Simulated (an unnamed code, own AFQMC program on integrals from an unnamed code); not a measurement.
**SiCl₄ (singlet): AFQMC on the coupled-cluster ladder, cc-pVDZ**

How near does AFQMC come to the top of the ladder for SiCl₄ (singlet)?

Program: unnamed code, Gaussian basis, and an in-house AFQMC program on its integrals; all values are calculated. Level of theory: cc-pVDZ, frozen cores. These are calculated values, not measurements.

Plan: CCSD(T) on RHF; PBE (unrestricted); r2SCAN (unrestricted); PBE0 (unrestricted); B3LYP (unrestricted); wB97M-V (unrestricted); CCSDT(Q) on RHF; CCSD(T) on RHF; B2PLYP (unrestricted); CCSD(T) on RHF; PBE (unrestricted); r2SCAN (unrestricted); PBE0 (unrestricted); B3LYP (unrestricted); wB97M-V (unrestricted); B2PLYP (unrestricted); Phaseless AFQMC, CISD trial on RHF; UHF.

18 further runs of the same task are left out: 3 that didn't finish, 15 set aside as unsound or not needed.

### Step 1. What is computed

The geometry is a PBE0/def2-TZVP stationary point (not a proven minimum).

5 atoms, charge 0, spin multiplicity 1.

Atoms are counted from 1 here; the program's logs count them from 0.

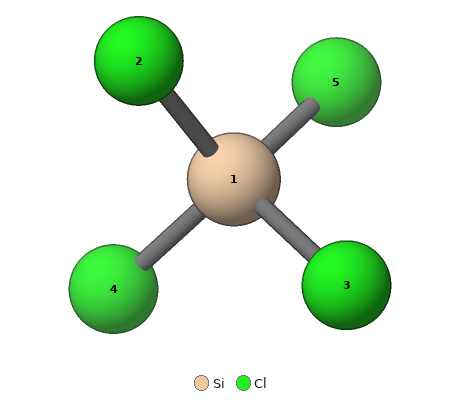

The geometry (silicon light orange, chlorine green); atoms are numbered from 1 in the order of the file.

### Step 2. CCSD(T) on RHF

The input, in.yaml:

```yaml
crystal:
  periodic: [false, false, false]
  atoms:
    - {symbol: Si, position_ang: [0.000000, 0.000000, 0.000000]}
    - {symbol: Cl, position_ang: [1.166196, 1.168893, 1.167694]}
    - {symbol: Cl, position_ang: [-1.170996, -1.164293, 1.167486]}
    - {symbol: Cl, position_ang: [-1.164188, 1.166292, -1.172290]}
    - {symbol: Cl, position_ang: [1.168988, -1.170891, -1.162890]}
basis:
  gaussian: {orbitals: cc-pVDZ}
magnetization: {spin_polarized: false}
correlation: {method: ccsd_t, electrons: outside_noble_gas, hamiltonian_folder: ham}
```

Launch:

```console
$ dft run in.yaml --threads 1 --pin off --events-out ev --progress --plain --max-ram 16896MiB --backend cuda --devices 0, --max-vram 18GiB
```

Standard output:

```text
Functional definition: HF
  name "HF"
  cite "Fock, Z. Phys. 61, 126 (1930) doi:10.1007/BF01340294"
  parent pbe
  exchange = exact_x
  correlation = 0
961 factors; integrals over basis functions are off by at most 6.3e-4 eV
mean field evaluation 1: about -57880.3683 eV, gradient 2.4e1 eV
mean field evaluation 2: about -57880.7725 eV, gradient 2.5e1 eV
mean field evaluation 4: about -57882.6492 eV, gradient 1.7e0 eV
mean field evaluation 8: about -57882.6913 eV, gradient 3.2e-2 eV
mean field evaluation 16: about -57882.6913 eV, gradient 2.3e-6 eV
mean field -57882.69129008 eV, -2127.1496706132 hartree, gradient 2.3e-6 eV, S^2 0.000000; 0 other end points of the search recorded, 0 dependent functions left out
25 core orbitals not correlated: weight in the atoms' cores, before any rotation towards them, 1.000 or more for the frozen orbitals, at most 0.000 for the correlated occupied ones
reference -57882.69129008 eV, -2127.1496706132 hartree; 16, 16 occupied and 49, 49 virtual orbitals, 961 factors
second order -16.92294258 eV of doubles, -0.00000000 eV of singles
cycle   1  -17.78760596 eV  change   -8.6e-1 eV  update   7.8e-2
cycle   2  -18.08107707 eV  change   -2.9e-1 eV  update   2.1e-2
cycle   3  -18.13526581 eV  change   -5.4e-2 eV  update   9.1e-3
cycle   4  -18.13310633 eV  change    2.2e-3 eV  update   1.8e-3
cycle   5  -18.13225389 eV  change    8.5e-4 eV  update   5.1e-4
cycle   6  -18.13206581 eV  change    1.9e-4 eV  update   1.4e-4
cycle   7  -18.13205133 eV  change    1.4e-5 eV  update   4.3e-5
cycle   8  -18.13206844 eV  change   -1.7e-5 eV  update   9.8e-6
perturbative correction -0.41891301 eV, -0.0153947691 hartree
Total energy: -57901.24227154 eV, -2127.8314066073 hartree
```

It took 1.7 s on 1 × NVIDIA H100 80GB HBM3 with 1 thread of AMD EPYC 7R13 (Zen 3), shared host; peak host memory 0.81 GiB.

From the report: correlation -18.5510 eV; T1 0.008; largest double amplitude 0.02.

This run also writes the integrals to the folder ham.

### Step 3. PBE (unrestricted)

in.yaml, as its differences from that of step 2:

```diff
@@ -10,3 +10,4 @@
   gaussian: {orbitals: cc-pVDZ}
-magnetization: {spin_polarized: false}
-correlation: {method: ccsd_t, electrons: outside_noble_gas, hamiltonian_folder: ham}
+magnetization: {spin_polarized: true, initial_magnetization: 0}
+hamiltonian: {xc: {name: PBE}}
+output: {orbitals: {seedname: orbitals}}
```

Launch:

```console
$ dft run in.yaml --threads 1 --pin off --events-out ev --progress --plain --max-ram 5632MiB --backend cpu
```

Standard output:

```text
Functional definition: PBE
  name "PBE"
  cite "Perdew, Burke & Ernzerhof, Phys. Rev. Lett. 77, 3865 (1996) doi:10.1103/PhysRevLett.77.3865"
  parent pbe
  parameter kappa = 0.804
  parameter beta = 0.06672455060314922
  exchange = pbe_x(kappa = kappa, mu = beta*pi^2/3)
  correlation = pbe_c(beta = beta)
961 factors; integrals over basis functions are off by at most 6.3e-4 eV
mean field evaluation 1: about -57948.6456 eV, gradient 1.2e1 eV
mean field evaluation 2: about -57948.5497 eV, gradient 1.3e1 eV
mean field evaluation 4: about -57949.4317 eV, gradient 2.6e-1 eV
mean field evaluation 8: about -57949.4250 eV, gradient 3.1e-3 eV
mean field -57949.42500812 eV, -2129.6020895175 hartree, gradient 1.8e-5 eV, S^2 0.000000; 0 other end points of the search recorded, 0 dependent functions left out
reference -57949.42503787 eV, -2129.6020906108 hartree; 41, 41 occupied and 49, 49 virtual orbitals, 961 factors
Total energy: -57949.42503787 eV, -2129.6020906108 hartree
```

Wall time 3.2 s (1 thread of AMD EPYC 7R13 (Zen 3), shared host); peak memory 0.73 GiB.

From the report: ⟨S²⟩ of the determinant 0.000 (pure singlet: 0.00).

### Step 4. r2SCAN (unrestricted)

in.yaml, as its differences from that of step 3:

```diff
@@ -11,3 +11,2 @@
 magnetization: {spin_polarized: true, initial_magnetization: 0}
-hamiltonian: {xc: {name: PBE}}
-output: {orbitals: {seedname: orbitals}}
+hamiltonian: {xc: {name: r2SCAN}}
```

Launched as before.

Standard output:

```text
Functional definition: r2SCAN
  name "r2SCAN"
  cite "Furness, Kaplan, Ning, Perdew & Sun, J. Phys. Chem. Lett. 11, 8208 (2020) doi:10.1021/acs.jpclett.0c02405"
  cite "Furness, Kaplan, Ning, Perdew & Sun, J. Phys. Chem. Lett. 11, 9248 (2020) doi:10.1021/acs.jpclett.0c03077"
  parent r2scan
  parameter k0 = 0.174
  parameter k1 = 0.065
  parameter a1 = 4.9479
  exchange = r2scan_x(k0 = k0, k1 = k1, a1 = a1)
  correlation = r2scan_c
961 factors; integrals over basis functions are off by at most 6.3e-4 eV
mean field evaluation 1: about -57969.5886 eV, gradient 1.1e1 eV
mean field evaluation 2: about -57969.5808 eV, gradient 1.1e1 eV
mean field evaluation 4: about -57970.1971 eV, gradient 1.3e-1 eV
mean field evaluation 8: about -57970.1834 eV, gradient 1.5e-3 eV
mean field -57970.18342023 eV, -2130.3649470918 hartree, gradient 7.2e-6 eV, S^2 0.000000; 0 other end points of the search recorded, 0 dependent functions left out
reference -57970.18342740 eV, -2130.3649473553 hartree; 41, 41 occupied and 49, 49 virtual orbitals, 961 factors
Total energy: -57970.18342740 eV, -2130.3649473553 hartree
```

Run time: 7.5 s. Hardware: 1 thread of AMD EPYC 7R13 (Zen 3), shared host; peak memory 0.73 GiB.

From the report: ⟨S²⟩ of the determinant 0.000 (pure singlet: 0.00).

### Step 5. PBE0 (unrestricted)

in.yaml, as its differences from that of step 4:

```diff
@@ -11,2 +11,3 @@
 magnetization: {spin_polarized: true, initial_magnetization: 0}
-hamiltonian: {xc: {name: r2SCAN}}
+hamiltonian: {xc: {name: PBE0}}
+output: {orbitals: {seedname: orbitals}}
```

Launched as before.

Standard output:

```text
Functional definition: PBE0
  name "PBE0"
  cite "Adamo & Barone, J. Chem. Phys. 110, 6158 (1999) doi:10.1063/1.478522"
  cite "Perdew, Burke & Ernzerhof, Phys. Rev. Lett. 77, 3865 (1996) doi:10.1103/PhysRevLett.77.3865"
  parent pbe
  parameter a = 0.25
  parameter kappa = 0.804
  parameter beta = 0.06672455060314922
  exchange = (1 - a)*pbe_x(kappa = kappa, mu = beta*pi^2/3) + a*exact_x
  correlation = pbe_c(beta = beta)
961 factors; integrals over basis functions are off by at most 6.3e-4 eV
mean field evaluation 1: about -57953.5164 eV, gradient 1.2e1 eV
mean field evaluation 2: about -57953.3566 eV, gradient 1.3e1 eV
mean field evaluation 4: about -57954.2576 eV, gradient 1.1e-1 eV
mean field evaluation 8: about -57954.4306 eV, gradient 7.9e-3 eV
mean field -57954.43056767 eV, -2129.7860404378 hartree, gradient 6.4e-5 eV, S^2 0.000000; 0 other end points of the search recorded, 0 dependent functions left out
reference -57954.43058970 eV, -2129.7860412476 hartree; 41, 41 occupied and 49, 49 virtual orbitals, 961 factors
Total energy: -57954.43058970 eV, -2129.7860412476 hartree
```

Wall time 5.5 s (1 thread of AMD EPYC 7R13 (Zen 3), shared host); peak memory 0.73 GiB.

From the report: ⟨S²⟩ of the determinant 0.000 (pure singlet: 0.00).

### Step 6. B3LYP (unrestricted)

in.yaml, as its differences from that of step 5:

```diff
@@ -11,3 +11,2 @@
 magnetization: {spin_polarized: true, initial_magnetization: 0}
-hamiltonian: {xc: {name: PBE0}}
-output: {orbitals: {seedname: orbitals}}
+hamiltonian: {xc: {name: B3LYP}}
```

Same command.

Standard output:

```text
Functional definition: B3LYP
  name "B3LYP"
  cite "Stephens, Devlin, Chabalowski & Frisch, J. Phys. Chem. 98, 11623 (1994) doi:10.1021/j100096a001"
  cite "Becke, Phys. Rev. A 38, 3098 (1988) doi:10.1103/PhysRevA.38.3098"
  cite "Lee, Yang & Parr, Phys. Rev. B 37, 785 (1988) doi:10.1103/PhysRevB.37.785"
  cite "Vosko, Wilk & Nusair, Can. J. Phys. 58, 1200 (1980) doi:10.1139/p80-159"
  parameter a0 = 0.2
  parameter ax = 0.72
  parameter ac = 0.81
  exchange = (1 - a0 - ax)*slater_x + ax*b88_x + a0*exact_x
  correlation = (1 - ac)*vwn_rpa_c + ac*lyp_c
961 factors; integrals over basis functions are off by at most 6.3e-4 eV
mean field evaluation 1: about -57974.7374 eV, gradient 1.3e1 eV
mean field evaluation 2: about -57974.4581 eV, gradient 1.5e1 eV
mean field evaluation 4: about -57975.6475 eV, gradient 1.3e-1 eV
mean field evaluation 8: about -57975.7818 eV, gradient 7.7e-3 eV
mean field -57975.78180939 eV, -2130.5706840989 hartree, gradient 6.1e-5 eV, S^2 0.000000; 0 other end points of the search recorded, 0 dependent functions left out
reference -57975.78205133 eV, -2130.5706929900 hartree; 41, 41 occupied and 49, 49 virtual orbitals, 961 factors
Total energy: -57975.78205133 eV, -2130.5706929900 hartree
```

Run time: 5.5 s. Hardware: 1 thread of AMD EPYC 7R13 (Zen 3), shared host; peak memory 0.73 GiB.

From the report: ⟨S²⟩ of the determinant 0.000 (pure singlet: 0.00).

### Step 7. wB97M-V (unrestricted)

in.yaml, as its differences from that of step 6:

```diff
@@ -11,2 +11,3 @@
 magnetization: {spin_polarized: true, initial_magnetization: 0}
-hamiltonian: {xc: {name: B3LYP}}
+hamiltonian: {xc: {name: wB97M-V}}
+output: {orbitals: {seedname: orbitals}}
```

The command is unchanged.

Standard output:

```text
Functional definition: wB97M-V
  name "wB97M-V"
  cite "Mardirossian & Head-Gordon, J. Chem. Phys. 144, 214110 (2016) doi:10.1063/1.4952647"
  cite "Becke, J. Chem. Phys. 107, 8554 (1997) doi:10.1063/1.475007"
  cite "Vydrov & Van Voorhis, J. Chem. Phys. 133, 244103 (2010) doi:10.1063/1.3521275"
  # Of w^i u^j: cxij and so on, Table III.
  parameter omega = 0.3/bohr
  parameter cx = 0.15
  parameter cx01 = 1.007
  parameter cx10 = 0.259
  parameter css00 = 0.443
  parameter css04 = -1.437
  parameter css10 = -4.535
  parameter css20 = -3.390
  parameter css43 = 4.278
  parameter cos00 = 1.000
  parameter cos10 = 1.358
  parameter cos20 = 2.924
  parameter cos21 = -8.812
  parameter cos60 = -1.390
  parameter cos61 = 9.142
  parameter b = 6.0
  parameter c = 0.01
  gx(w, u) = 1 - cx + cx01*u + cx10*w
  gss(w, u) = css00 + css04*u^4 + css10*w + css20*w^2 + css43*w^4*u^3
  gos(w, u) = cos00 + cos10*w + (cos20 + cos21*u)*w^2 + (cos60 + cos61*u)*w^6
  exchange = spin_sum(e_x_unif_sr(omega)*gx(b97_w, b97_u_x)) + cx*exact_x_sr(omega) + exact_x_lr(omega)
  correlation = spin_sum(e_c_pw_mod_same_spin*gss(b97_w, b97_u_same))
      + integral(e_c_pw_mod_opposite_spin*gos(b97_w_opposite, b97_u_opposite)) + vv10(b, c)
961 factors; integrals over basis functions are off by at most 6.3e-4 eV
225 factors; integrals over basis functions are off by at most 4.2e-6 eV
mean field evaluation 1: about -57969.8154 eV, gradient 1.6e1 eV
mean field evaluation 2: about -57970.2811 eV, gradient 1.5e1 eV
mean field evaluation 4: about -57971.3920 eV, gradient 2.3e-1 eV
mean field evaluation 8: about -57971.5069 eV, gradient 7.0e-3 eV
mean field -57971.50692007 eV, -2130.4135848139 hartree, gradient 3.1e-5 eV, S^2 0.000000; 0 other end points of the search recorded, 0 dependent functions left out
reference -57971.50695176 eV, -2130.4135859786 hartree; 41, 41 occupied and 49, 49 virtual orbitals, 961 factors
Total energy: -57971.50695176 eV, -2130.4135859786 hartree
```

Run time: 17 s. Hardware: 1 thread of AMD EPYC 7R13 (Zen 3), shared host; peak memory 0.73 GiB.

From the report: ⟨S²⟩ of the determinant 0.000 (pure singlet: 0.00).

### Step 8. CCSDT(Q) on RHF

in.yaml, as its differences from that of step 7:

```diff
@@ -10,4 +10,3 @@
   gaussian: {orbitals: cc-pVDZ}
-magnetization: {spin_polarized: true, initial_magnetization: 0}
-hamiltonian: {xc: {name: wB97M-V}}
-output: {orbitals: {seedname: orbitals}}
+magnetization: {spin_polarized: false}
+correlation: {method: ccsdt_q, electrons: outside_noble_gas}
```

Launch:

```console
$ dft run in.yaml --threads 1 --pin off --events-out ev --progress --plain --max-ram 16896MiB --backend cuda --devices 0, --max-vram 18GiB
```

Standard output:

```text
Functional definition: HF
  name "HF"
  cite "Fock, Z. Phys. 61, 126 (1930) doi:10.1007/BF01340294"
  parent pbe
  exchange = exact_x
  correlation = 0
1801 factors; integrals over basis functions are off by at most 1.1e-7 eV
mean field evaluation 1: about -57880.3647 eV, gradient 2.4e1 eV
mean field evaluation 2: about -57880.7716 eV, gradient 2.5e1 eV
mean field evaluation 4: about -57882.6496 eV, gradient 1.7e0 eV
mean field evaluation 8: about -57882.6917 eV, gradient 3.2e-2 eV
mean field evaluation 16: about -57882.6918 eV, gradient 2.3e-6 eV
mean field -57882.69175096 eV, -2127.1496875502 hartree, gradient 2.3e-6 eV, S^2 0.000000; 0 other end points of the search recorded, 0 dependent functions left out
25 core orbitals not correlated: weight in the atoms' cores, before any rotation towards them, 1.000 or more for the frozen orbitals, at most 0.000 for the correlated occupied ones
reference -57882.69175096 eV, -2127.1496875502 hartree; 16, 16 occupied and 49, 49 virtual orbitals, 1801 factors
second order -16.92299699 eV of doubles, -0.00000000 eV of singles
cycle   1  -17.78765566 eV  change   -8.6e-1 eV  update   9.7e-2
cycle   2  -18.34687657 eV  change   -5.6e-1 eV  update   3.9e-2
cycle   3  -18.61074603 eV  change   -2.6e-1 eV  update   1.9e-2
cycle   4  -18.57675192 eV  change    3.4e-2 eV  update   4.6e-3
cycle   5  -18.57442041 eV  change    2.3e-3 eV  update   1.8e-3
cycle   6  -18.57502887 eV  change   -6.1e-4 eV  update   6.2e-4
cycle   7  -18.57514347 eV  change   -1.1e-4 eV  update   2.4e-4
cycle   8  -18.57516393 eV  change   -2.0e-5 eV  update   6.5e-5
cycle   9  -18.57516411 eV  change   -1.8e-7 eV  update   2.6e-5
cycle  10  -18.57516485 eV  change   -7.4e-7 eV  update   7.6e-6
cycle  11  -18.57515214 eV  change    1.3e-5 eV  update   2.9e-6
cycle  12  -18.57515420 eV  change   -2.1e-6 eV  update   9.9e-7
perturbative correction -0.03874746 eV, -0.0014239430 hartree
Total energy: -57901.30565263 eV, -2127.8337358194 hartree
```

Wall time 38 s (1 × NVIDIA H100 80GB HBM3 with 1 thread of AMD EPYC 7R13 (Zen 3), shared host); peak host memory 1 GiB.

From the report: correlation -18.6139 eV; T1 0.009; largest double amplitude 0.02.

### Step 9. CCSD(T) on RHF

in.yaml, as its differences from that of step 8:

```diff
@@ -9,4 +9,4 @@
 basis:
-  gaussian: {orbitals: cc-pVDZ}
+  gaussian: {orbitals: def2-TZVPP}
 magnetization: {spin_polarized: false}
-correlation: {method: ccsdt_q, electrons: outside_noble_gas}
+correlation: {method: ccsd_t, electrons: outside_noble_gas}
```

Same command.

Standard output:

```text
Functional definition: HF
  name "HF"
  cite "Fock, Z. Phys. 61, 126 (1930) doi:10.1007/BF01340294"
  parent pbe
  exchange = exact_x
  correlation = 0
1261 factors; integrals over basis functions are off by at most 5.6e-4 eV
mean field evaluation 1: about -57882.3257 eV, gradient 2.3e1 eV
mean field evaluation 2: about -57882.6683 eV, gradient 2.4e1 eV
mean field evaluation 4: about -57884.3066 eV, gradient 2.1e0 eV
mean field evaluation 8: about -57884.3475 eV, gradient 1.3e-1 eV
mean field evaluation 16: about -57883.2888 eV, gradient 1.6e1 eV
mean field -57884.34765243 eV, -2127.2105408069 hartree, gradient 3.3e-6 eV, S^2 0.000000; 0 other end points of the search recorded, 0 dependent functions left out
25 core orbitals not correlated: weight in the atoms' cores, before any rotation towards them, 1.000 or more for the frozen orbitals, at most 0.000 for the correlated occupied ones
reference -57884.34765243 eV, -2127.2105408069 hartree; 16, 16 occupied and 169, 169 virtual orbitals, 1261 factors
second order -23.51494656 eV of doubles, -0.00000000 eV of singles
cycle   1  -24.55032402 eV  change    -1.0e0 eV  update   9.2e-2
cycle   2  -25.03644114 eV  change   -4.9e-1 eV  update   2.5e-2
cycle   3  -25.12962355 eV  change   -9.3e-2 eV  update   1.1e-2
cycle   4  -25.11995014 eV  change    9.7e-3 eV  update   2.3e-3
cycle   5  -25.11916546 eV  change    7.8e-4 eV  update   7.7e-4
cycle   6  -25.11894096 eV  change    2.2e-4 eV  update   2.0e-4
cycle   7  -25.11885629 eV  change    8.5e-5 eV  update   7.0e-5
cycle   8  -25.11887953 eV  change   -2.3e-5 eV  update   1.7e-5
perturbative correction -1.13043748 eV, -0.0415428110 hartree
Total energy: -57910.59696944 eV, -2128.1751854146 hartree
```

It took 2.7 s on 1 × NVIDIA H100 80GB HBM3 with 1 thread of AMD EPYC 7R13 (Zen 3), shared host; peak host memory 0.81 GiB.

From the report: correlation -26.2493 eV; T1 0.009; largest double amplitude 0.02.

### Step 10. B2PLYP (unrestricted)

in.yaml, as its differences from that of step 9:

```diff
@@ -9,4 +9,5 @@
 basis:
-  gaussian: {orbitals: def2-TZVPP}
-magnetization: {spin_polarized: false}
-correlation: {method: ccsd_t, electrons: outside_noble_gas}
+  gaussian: {orbitals: cc-pVDZ}
+magnetization: {spin_polarized: true, initial_magnetization: 0}
+hamiltonian: {xc: {name: B2PLYP}}
+correlation: {electrons: outside_noble_gas}
```

Launch:

```console
$ dft run in.yaml --threads 1 --pin off --events-out ev --progress --plain --max-ram 5632MiB --backend cpu
```

Standard output:

```text
Functional definition: B2PLYP
  name "B2PLYP"
  cite "Grimme, J. Chem. Phys. 124, 034108 (2006) doi:10.1063/1.2148954"
  cite "Becke, Phys. Rev. A 38, 3098 (1988) doi:10.1103/PhysRevA.38.3098"
  cite "Lee, Yang & Parr, Phys. Rev. B 37, 785 (1988) doi:10.1103/PhysRevB.37.785"
  parameter a = 0.53
  parameter c = 0.27
  exchange = (1 - a)*b88_x + a*exact_x
  correlation = (1 - c)*lyp_c + c*(mp2_os + mp2_ss)
961 factors; integrals over basis functions are off by at most 6.3e-4 eV
mean field evaluation 1: about -57947.6628 eV, gradient 1.4e1 eV
mean field evaluation 2: about -57947.9265 eV, gradient 1.5e1 eV
mean field evaluation 4: about -57949.1019 eV, gradient 1.1e0 eV
mean field evaluation 8: about -57949.1165 eV, gradient 2.2e-3 eV
mean field evaluation 16: about -57949.1166 eV, gradient 9.6e-7 eV
mean field -57949.11655014 eV, -2129.5907538957 hartree, gradient 9.6e-7 eV, S^2 0.000000; 0 other end points of the search recorded, 0 dependent functions left out
25 core orbitals not correlated: weight in the atoms' cores, before any rotation towards them, 1.000 or more for the frozen orbitals, at most 0.000 for the correlated occupied ones
reference -57949.11670265 eV, -2129.5907595004 hartree; 16, 16 occupied and 49, 49 virtual orbitals, 961 factors
second order -20.68287669 eV of doubles, -0.00000000 eV of singles
Total energy: -57954.70107936 eV, -2129.7959815591 hartree
```

It took 6.5 s on 1 thread of AMD EPYC 7R13 (Zen 3), shared host; peak memory 0.73 GiB.

From the report: ⟨S²⟩ of the determinant 0.000 (pure singlet: 0.00).

### Step 11. CCSD(T) on RHF

in.yaml, as its differences from that of step 10:

```diff
@@ -9,5 +9,4 @@
 basis:
-  gaussian: {orbitals: cc-pVDZ}
-magnetization: {spin_polarized: true, initial_magnetization: 0}
-hamiltonian: {xc: {name: B2PLYP}}
-correlation: {electrons: outside_noble_gas}
+  gaussian: {orbitals: "def2-QZVPP.json"}
+magnetization: {spin_polarized: false}
+correlation: {method: ccsd_t, electrons: outside_noble_gas}
```

Launch:

```console
$ dft run in.yaml --threads 1 --pin off --events-out ev --progress --plain --max-ram 16896MiB --backend cuda --devices 0, --max-vram 18GiB
```

Standard output:

```text
Functional definition: HF
  name "HF"
  cite "Fock, Z. Phys. 61, 126 (1930) doi:10.1007/BF01340294"
  parent pbe
  exchange = exact_x
  correlation = 0
2072 factors; integrals over basis functions are off by at most 4.8e-4 eV
mean field evaluation 1: about -57884.2314 eV, gradient 2.2e1 eV
mean field evaluation 2: about -57884.4524 eV, gradient 2.3e1 eV
mean field evaluation 4: about -57885.9443 eV, gradient 2.3e0 eV
mean field evaluation 8: about -57885.9762 eV, gradient 1.5e-1 eV
mean field evaluation 16: about -57885.1799 eV, gradient 1.5e1 eV
mean field -57885.97630027 eV, -2127.2703925110 hartree, gradient 3.9e-6 eV, S^2 0.000000; 0 other end points of the search recorded, 0 dependent functions left out
25 core orbitals not correlated: weight in the atoms' cores, before any rotation towards them, 1.000 or more for the frozen orbitals, at most 0.000 for the correlated occupied ones
reference -57885.97630027 eV, -2127.2703925110 hartree; 16, 16 occupied and 309, 309 virtual orbitals, 2072 factors
second order -25.95832854 eV of doubles, -0.00000000 eV of singles
cycle   1  -26.81368959 eV  change   -8.6e-1 eV  update   9.3e-2
cycle   2  -27.31480695 eV  change   -5.0e-1 eV  update   2.5e-2
cycle   3  -27.41994312 eV  change   -1.1e-1 eV  update   1.2e-2
cycle   4  -27.40894986 eV  change    1.1e-2 eV  update   2.3e-3
cycle   5  -27.40809958 eV  change    8.5e-4 eV  update   8.8e-4
cycle   6  -27.40782881 eV  change    2.7e-4 eV  update   2.2e-4
cycle   7  -27.40771173 eV  change    1.2e-4 eV  update   8.0e-5
cycle   8  -27.40774513 eV  change   -3.3e-5 eV  update   1.9e-5
perturbative correction -1.35242370 eV, -0.0497006544 hartree
Total energy: -57914.73646910 eV, -2128.3273092211 hartree
```

Wall time 7 s (1 × NVIDIA H100 80GB HBM3 with 1 thread of AMD EPYC 7R13 (Zen 3), shared host); peak host memory 0.9 GiB.

From the report: correlation -28.7602 eV; T1 0.008; largest double amplitude 0.01.

(Part 1 of 2 ends here.)
